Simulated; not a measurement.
**Pr: density, localisation and related maps**

Input file:

```
crystal:
  lattice:
    - [3.669, 0.0, 0.0]
    - [-1.8345, 3.1774472065, 0.0]
    - [0.0, 0.0, 5.8016]
  atoms:
    - { symbol: Pr, position: [0.6666666667, 0.3333333333, 0.75], spin: 2.0 }
    - { symbol: Pr, position: [0.3333333333, 0.6666666667, 0.25], spin: 2.0 }
hamiltonian:
  xc: pbesol
  pseudopotentials: { kind: paw }
magnetization:
  spin_polarized: true
kpoints:
  mp_grid: { grid: [7, 7, 4] }
scf:
  occupations: { method: fermi_dirac, width: 0.05 }
output:
  forces: true
  stress: true
  eigenvalues: true
  write_density: true
  write_potential: true
  elf: true
  volumetric_format: npy
```

Command:

```sh
dft run input.yaml --threads 2 --pin off --max-ram 5632MiB --backend cpu --events-out ev --progress --plain --runs-dir out
```

Below, planes, directions and counts refer to the conventional cell (a = 3.67 Å, b = 3.67 Å, c = 5.80 Å, α = 90.00°, β = 90.00°, γ = 120.00°).

Space group P6₃/mmc; computed pressure about −4 GPa in this cell; the SCF solution may not be the lowest one; no Hubbard U on the f states and no spin–orbit coupling; the program warned that a lower state may break the symmetry and an open shell was started evenly filled; spin-polarised.

These are results of Kohn-Sham DFT of a periodic cell, PBEsol, built-in PAW, not measurements.

Core electrons are frozen (PAW), and the valence fields are smoothed inside the atomic spheres.

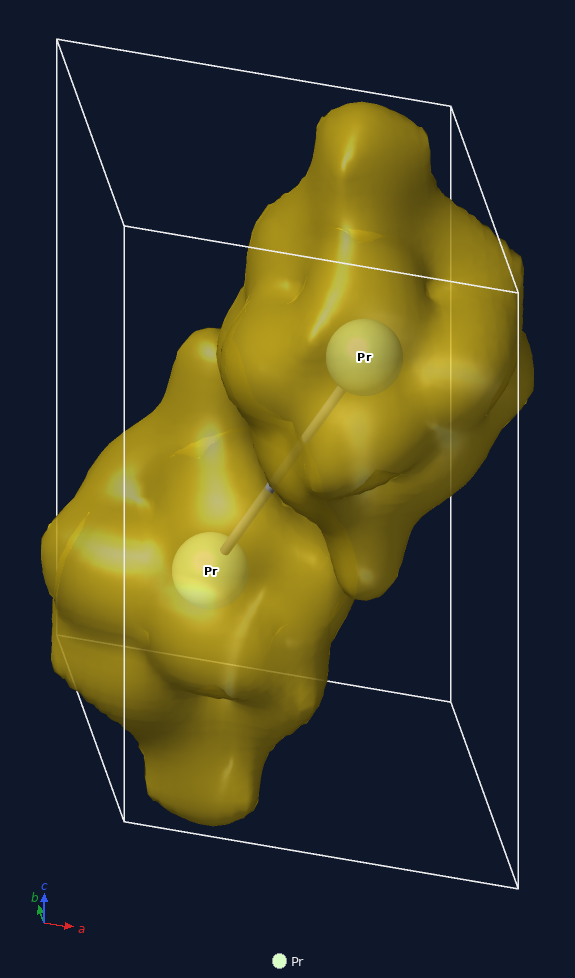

Figure 1. Isosurface of the spin density (up minus down) at +0.03 e/Å³ (yellow), seen at an oblique angle. Sticks mark near contacts.

Question: Where is the spin, and how is it ordered?

Answer: The spin density sits on Pr: +2.5 μB (×2) in one cell of 2 atoms: parallel moments (a ferromagnetic arrangement) in this solution. The cell of the calculation (2 atoms) carries 5.6 μB of net spin moment.

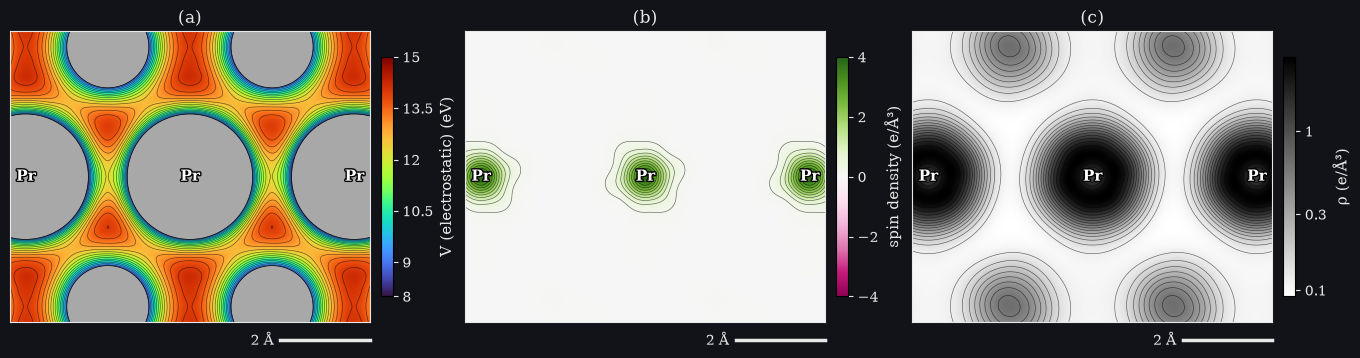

Figure 2. (a) electrostatic potential energy of an electron; (b) spin density (up minus down); (c) valence pseudo-density on the (100) plane of the conventional cell. Grey discs cover the atomic cores in the potential map.

Question: Read the bonding off the picture.

Answer: Atoms in the plane: Pr.
Pr–Pr (3.67 Å): ρ is about 0.1 e/Å³ halfway.
Between the atoms the lowest density in this plane is 0.09 e/Å³.

Outside the cores the potential energy rises away from the atoms and is highest about 2.2 Å from the nearest atoms; its zero is arbitrary.

Timing: the PBEsol single point behind this (2 atoms in its input) needed 1.9 min on 2 threads of Intel Xeon at 2.5 GHz (Skylake/Cascade Lake), with a peak memory of 0.43 GiB. The host was shared, and the program was a development build.
